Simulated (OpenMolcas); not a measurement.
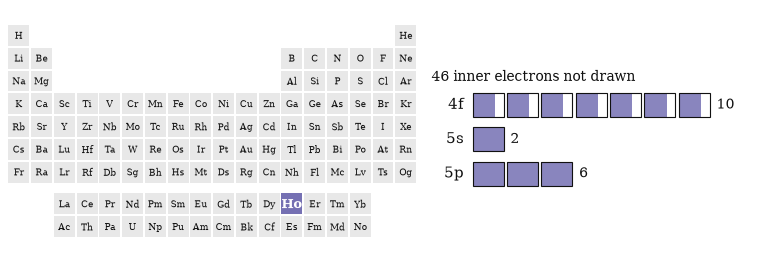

Fig. 1: Left, the place of holmium in the periodic table; right, the outer shells of the leading configuration of the lowest level: a box for each of the 2l + 1 orbitals, shaded by the share of the shell that is filled, with the electron count at the right.

# Run report: Ho³⁺, multiconfigurational calculation (part 1 of 2)

Ho³⁺, among 7 point charges of −0.5 e at 2.69 Å, pentagonal bipyramid (D5h), axial distortion 1.15, whose field is part of the energies. Computed at this level: state-averaged CASSCF, active space 10 electrons in the shell 4f, basis ANO-RCC-VDZP, DKH2 scalar Hamiltonian, spin-orbit coupling by RASSI with atomic mean-field integrals (OpenMolcas).

## The input
```
&GATEWAY
Coord
1

Ho 0.0 0.0 0.0
Basis=ANO-RCC-VDZP
Group=NoSym
NoMove
AngMom=0.0 0.0 0.0
AMFI
XField
7 Angstrom 0
2.690000 0.000000 0.000000 -0.500000
0.831256 2.558342 0.000000 -0.500000
-2.176256 1.581142 0.000000 -0.500000
-2.176256 -1.581142 0.000000 -0.500000
0.831256 -2.558342 0.000000 -0.500000
0.000000 0.000000 3.093500 -0.500000
0.000000 0.000000 -3.093500 -0.500000
&SEWARD
&RASSCF
FileOrb=start.orb
Symmetry=1
Spin=5
nActEl=10 0 0
Inactive=27
Ras2=7
CIRoot=35 35 1
SDav=35
CIMx=300
Iter=120 100
PrWF=0.3
OrbListing=Nothing
MaxOrb=0
>>> COPY $Project.JobIph JOB001
&RASSCF
FileOrb=start.orb
Symmetry=1
Spin=3
nActEl=10 0 0
Inactive=27
Ras2=7
CIRoot=162 162 1
SDav=210
CIMx=300
Iter=120 100
PrWF=0.3
OrbListing=Nothing
MaxOrb=0
CIOnly
>>> COPY $Project.JobIph JOB002
&RASSCF
FileOrb=start.orb
Symmetry=1
Spin=1
nActEl=10 0 0
Inactive=27
Ras2=7
CIRoot=162 162 1
SDav=196
CIMx=300
Iter=120 100
PrWF=0.3
OrbListing=Nothing
MaxOrb=0
CIOnly
>>> COPY $Project.JobIph JOB003
&RASSI
NrOfJobIphs=3 30 106 31
1 2 3 4 5 6 7 8 9 10 11 12 13 14 15 16 17 18 19 20 21 22 23 24 25 26 27
28 29 30
1 2 3 4 5 6 7 8 9 10 11 12 13 14 15 16 17 18 19 20 21 22 23 24 25 26 27
28 29 30 31 32 33 34 35 36 37 38 39 40 41 42 43 44 45 46 47 48 49 50 51
52 53 54 55 56 57 58 59 60 61 62 63 64 65 66 67 68 69 70 71 72 73 74 75
76 77 78 79 80 81 82 83 84 85 86 87 88 89 90 91 92 93 94 95 96 97 98 99
100 101 102 103 104 105 106
1 2 3 4 5 6 7 8 9 10 11 12 13 14 15 16 17 18 19 20 21 22 23 24 25 26 27
28 29 30 31
IphNames
JOB001
JOB002
JOB003
EJob
SpinOrbit
DIPRint=1.0
SOCoupling=1000.0
Subsets=2
Property=9
'ANGMOM' 1 'ANGMOM' 2 'ANGMOM' 3 'MLTPL  1' 1 'MLTPL  1' 2 'MLTPL  1' 3
'AMFI' 1 'AMFI' 2 'AMFI' 3
SOProperty=3
'ANGMOM' 1 'ANGMOM' 2 'ANGMOM' 3
```

The file start.orb holds starting orbitals from an earlier step. A driver script formed the levels outside the program, from RASSI's spin-orbit matrix and the active-space energies, averaged over the components of each term or state.

Command:
```bash
OMP_NUM_THREADS=1 MOLCAS_MEM=2252 MOLCAS_PROJECT=a pymolcas a.inp > a.log  # once for each step of the input, in one work folder
```

## The program's output (extracts)
```
--- SEWARD ---
Basis set label: HO.ANO-RCC...7S6P4D2F1G.

      Electronic valence basis set:
      ------------------
      Associated Effective Charge  67.000000 au
      Associated Actual Charge     67.000000 au
      Nuclear Model: Point charge

      Shell  nPrim  nBasis  Cartesian Spherical Contaminant
         s      25       7        X
         p      22       6        X
         d      15       4                 X
         f      11       2                 X
         g       4       1                 X
                  Relativistic Douglas-Kroll-Hess integrals:
                    - DKH order of Hamiltonian: 2
                    - DKH order of Properties : 0
                  Atomic mean-field integrals
--- RASSCF ---
Wave function specifications:
      -----------------------------

      Number of closed shell electrons          54
      Number of electrons in active shells      10
      Max number of holes in RAS1 space          0
      Max nr of electrons in RAS3 space          0
      Number of inactive orbitals               27
      Number of active orbitals                  7
      Number of secondary orbitals              34
      Spin quantum number                      2.0
      State symmetry                             1
Orbital specifications:
      -----------------------

      Symmetry species                           1
                                                 a
      Frozen orbitals                            0
      Inactive orbitals                         27
      Active orbitals                            7
      RAS1 orbitals                              0
      RAS2 orbitals                              7
      RAS3 orbitals                              0
      Secondary orbitals                        34
      Deleted orbitals                           0
      Number of basis functions                 68
      Number of CSFs                            35
      Number of root(s) required                35
      Iter CI   SX   CI       RASSCF       Energy    max ROT     max BLB   max BLB  Level Ln srch  Step   QN
          iter iter root      energy       change     param      element    value   shift minimum  type update
 Nr of preliminary CI iterations:   1
      Total energies have been shifted. Add               -12000.00 au
        1   1    7    0  -605.32757104    0.00E+00  -6.73E-02   34  59 1  3.17E-01*  0.00   0.00    SX    NO
        2   1    8    0  -605.36993185   -4.24E-02*  7.06E-02   30  55 1 -3.02E-01*  0.07   0.00    SX    NO
        3   1    7    0  -605.36880254    1.13E-03*  6.81E-02   31  56 1  3.13E-01*  0.00   0.00    SX    NO
        4   1    8    0  -605.37615049   -7.35E-03*  6.78E-02   31  56 1 -2.89E-01*  0.07   0.00    SX    NO
        5   1    7    0  -605.37300144    3.15E-03*  3.71E-02   31  56 1  3.08E-01*  0.00   0.50    SX   YES
        6   1    7    0  -605.47010545   -9.71E-02*  3.42E-03   31  56 1 -2.71E-02*  0.00   0.91    QN   YES
        7   1    6    0  -605.47096765   -8.62E-04*  5.03E-04   30  55 1  4.07E-03*  0.00   0.89    QN   YES
        8   1    4    0  -605.47098338   -1.57E-05*  2.48E-05   27  42 1  1.28E-04*  0.00   1.02    QN   YES
        9   1    4    0  -605.47098342   -3.78E-08*  3.36E-06   27  42 1  1.90E-05   0.00   1.11    QN   YES
       10   1    3    0  -605.47098342   -5.04E-10  -4.10E-07   24  35 1 -5.59E-07   0.00   1.01    QN   YES
      Convergence after 10 iterations
       11   1    3    0  -605.47098342   -3.64E-12  -4.10E-07   34  52 1  1.99E-07   0.00   1.01    QN   YES
      Natural orbitals and occupation numbers for root  1
      sym 1:   1.162519   1.666519   1.162520   1.785747   1.278088   1.666519   1.278088
      Natural orbitals and occupation numbers for root  2
      sym 1:   1.228561   1.578462   1.586285   1.771439   1.035369   1.413715   1.386170
      Natural orbitals and occupation numbers for root  3
      sym 1:   1.035369   1.386169   1.413714   1.771439   1.578462   1.586286   1.228561
::    RASSCF root number  1 Total energy: -12605.55225904
::    RASSCF root number  2 Total energy: -12605.55222485
::    RASSCF root number  3 Total energy: -12605.55222485
::    RASSCF root number  4 Total energy: -12605.55213089
::    RASSCF root number  5 Total energy: -12605.55213089
::    RASSCF root number  6 Total energy: -12605.55200049
::    RASSCF root number  7 Total energy: -12605.55200049
::    RASSCF root number  8 Total energy: -12605.55186431
::    RASSCF root number  9 Total energy: -12605.55186431
::    RASSCF root number 10 Total energy: -12605.55174869
::    RASSCF root number 11 Total energy: -12605.55174869
::    RASSCF root number 12 Total energy: -12605.55165910
::    RASSCF root number 13 Total energy: -12605.55165910
::    RASSCF root number 14 Total energy: -12605.47153252
::    RASSCF root number 15 Total energy: -12605.47153252
::    RASSCF root number 16 Total energy: -12605.47099153
::    RASSCF root number 17 Total energy: -12605.47092917
::    RASSCF root number 18 Total energy: -12605.47092917
::    RASSCF root number 19 Total energy: -12605.47070204
::    RASSCF root number 20 Total energy: -12605.47070204
::    RASSCF root number 21 Total energy: -12605.47063471
::    RASSCF root number 22 Total energy: -12605.42485629
::    RASSCF root number 23 Total energy: -12605.42485629
::    RASSCF root number 24 Total energy: -12605.42474859
::    RASSCF root number 25 Total energy: -12605.42474859
::    RASSCF root number 26 Total energy: -12605.42467018
::    RASSCF root number 27 Total energy: -12605.42467018
::    RASSCF root number 28 Total energy: -12605.42461324
::    RASSCF root number 29 Total energy: -12605.42461324
::    RASSCF root number 30 Total energy: -12605.42455872
--- RASSCF ---
Wave function specifications:
      -----------------------------

      Number of closed shell electrons          54
      Number of electrons in active shells      10
      Max number of holes in RAS1 space          0
      Max nr of electrons in RAS3 space          0
      Number of inactive orbitals               27
      Number of active orbitals                  7
      Number of secondary orbitals              34
      Spin quantum number                      1.0
      State symmetry                             1
Orbital specifications:
      -----------------------

      Symmetry species                           1
                                                 a
      Frozen orbitals                            0
      Inactive orbitals                         27
      Active orbitals                            7
      RAS1 orbitals                              0
      RAS2 orbitals                              7
      RAS3 orbitals                              0
      Secondary orbitals                        34
      Deleted orbitals                           0
      Number of basis functions                 68
      Number of CSFs                           210
      Number of root(s) required               162
      Iter CI   SX   CI       RASSCF       Energy    max ROT     max BLB   max BLB  Level Ln srch  Step   QN
          iter iter root      energy       change     param      element    value   shift minimum  type update
 Nr of preliminary CI iterations:   1
        1   1    0    0-12605.36096106    0.00E+00   0.00E+00   31  56 1 -1.09E-02*  0.00   0.00    SX    NO
      Natural orbitals and occupation numbers for root  1
      sym 1:   1.397595   1.420014   1.466785   1.431215   1.466785   1.420012   1.397595
      Natural orbitals and occupation numbers for root  2
      sym 1:   1.397595   1.420012   1.466785   1.431215   1.466785   1.420014   1.397595
      Natural orbitals and occupation numbers for root  3
      sym 1:   1.405057   1.444998   1.405310   1.489273   1.405308   1.444998   1.405057
::    RASSCF root number  1 Total energy: -12605.45559389
::    RASSCF root number  2 Total energy: -12605.45559389
::    RASSCF root number  3 Total energy: -12605.45555107
::    RASSCF root number  4 Total energy: -12605.45555107
::    RASSCF root number  5 Total energy: -12605.45551924
::    RASSCF root number  6 Total energy: -12605.45551923
::    RASSCF root number  7 Total energy: -12605.45549830
::    RASSCF root number  8 Total energy: -12605.45549830
::    RASSCF root number  9 Total energy: -12605.45548638
::    RASSCF root number 10 Total energy: -12605.45548638
::    RASSCF root number 11 Total energy: -12605.45548071
::    RASSCF root number 12 Total energy: -12605.45548071
::    RASSCF root number 13 Total energy: -12605.45547862
::    RASSCF root number 14 Total energy: -12605.45547862
::    RASSCF root number 15 Total energy: -12605.45547815
::    RASSCF root number 16 Total energy: -12605.42893733
::    RASSCF root number 17 Total energy: -12605.42889506
::    RASSCF root number 18 Total energy: -12605.42889506
::    RASSCF root number 19 Total energy: -12605.42877512
::    RASSCF root number 20 Total energy: -12605.42877512
::    RASSCF root number 21 Total energy: -12605.42860006
::    RASSCF root number 22 Total energy: -12605.42860006
::    RASSCF root number 23 Total energy: -12605.42841226
::    RASSCF root number 24 Total energy: -12605.42841226
::    RASSCF root number 25 Total energy: -12605.42827019
::    RASSCF root number 26 Total energy: -12605.42827018
::    RASSCF root number 27 Total energy: -12605.41858237
::    RASSCF root number 28 Total energy: -12605.41854997
::    RASSCF root number 29 Total energy: -12605.41854997
::    RASSCF root number 30 Total energy: -12605.41846362
--- RASSCF ---
Wave function specifications:
      -----------------------------

      Number of closed shell electrons          54
      Number of electrons in active shells      10
      Max number of holes in RAS1 space          0
      Max nr of electrons in RAS3 space          0
      Number of inactive orbitals               27
      Number of active orbitals                  7
      Number of secondary orbitals              34
      Spin quantum number                      0.0
      State symmetry                             1
Orbital specifications:
      -----------------------

      Symmetry species                           1
                                                 a
      Frozen orbitals                            0
      Inactive orbitals                         27
      Active orbitals                            7
      RAS1 orbitals                              0
      RAS2 orbitals                              7
      RAS3 orbitals                              0
      Secondary orbitals                        34
      Deleted orbitals                           0
      Number of basis functions                 68
      Number of CSFs                           196
      Number of root(s) required               162
      Iter CI   SX   CI       RASSCF       Energy    max ROT     max BLB   max BLB  Level Ln srch  Step   QN
          iter iter root      energy       change     param      element    value   shift minimum  type update
 Nr of preliminary CI iterations:   1
        1   1    0    0-12605.27937351    0.00E+00   0.00E+00   31  56 1 -1.86E-02*  0.00   0.00    SX    NO
      Natural orbitals and occupation numbers for root  1
      sym 1:   1.219674   1.492269   1.356439   1.863235   1.356439   1.492269   1.219674
      Natural orbitals and occupation numbers for root  2
      sym 1:   1.219674   1.492269   1.356439   1.863235   1.356439   1.492269   1.219674
      Natural orbitals and occupation numbers for root  3
      sym 1:   1.319432   1.309708   1.818181   1.105358   1.818181   1.309708   1.319432
::    RASSCF root number  1 Total energy: -12605.39707891
::    RASSCF root number  2 Total energy: -12605.39707891
::    RASSCF root number  3 Total energy: -12605.39688243
::    RASSCF root number  4 Total energy: -12605.39688243
::    RASSCF root number  5 Total energy: -12605.39671543
::    RASSCF root number  6 Total energy: -12605.39671543
::    RASSCF root number  7 Total energy: -12605.39656853
::    RASSCF root number  8 Total energy: -12605.39656853
::    RASSCF root number  9 Total energy: -12605.39644015
::    RASSCF root number 10 Total energy: -12605.39644015
::    RASSCF root number 11 Total energy: -12605.39633314
::    RASSCF root number 12 Total energy: -12605.39633314
::    RASSCF root number 13 Total energy: -12605.39625207
::    RASSCF root number 14 Total energy: -12605.39625207
::    RASSCF root number 15 Total energy: -12605.39620136
::    RASSCF root number 16 Total energy: -12605.39620136
::    RASSCF root number 17 Total energy: -12605.39618410
::    RASSCF root number 18 Total energy: -12605.37903330
::    RASSCF root number 19 Total energy: -12605.37903330
::    RASSCF root number 20 Total energy: -12605.37892946
::    RASSCF root number 21 Total energy: -12605.37886239
::    RASSCF root number 22 Total energy: -12605.37886239
::    RASSCF root number 23 Total energy: -12605.36590051
::    RASSCF root number 24 Total energy: -12605.36579018
::    RASSCF root number 25 Total energy: -12605.36579018
::    RASSCF root number 26 Total energy: -12605.36549566
::    RASSCF root number 27 Total energy: -12605.36549566
::    RASSCF root number 28 Total energy: -12605.36514029
::    RASSCF root number 29 Total energy: -12605.36514029
::    RASSCF root number 30 Total energy: -12605.36494871
```

(Continued in part 2.) Outcome of the run: converged.

Timing: the OpenMolcas run behind this took 2.1 min of wall time on one thread (processor not recorded).
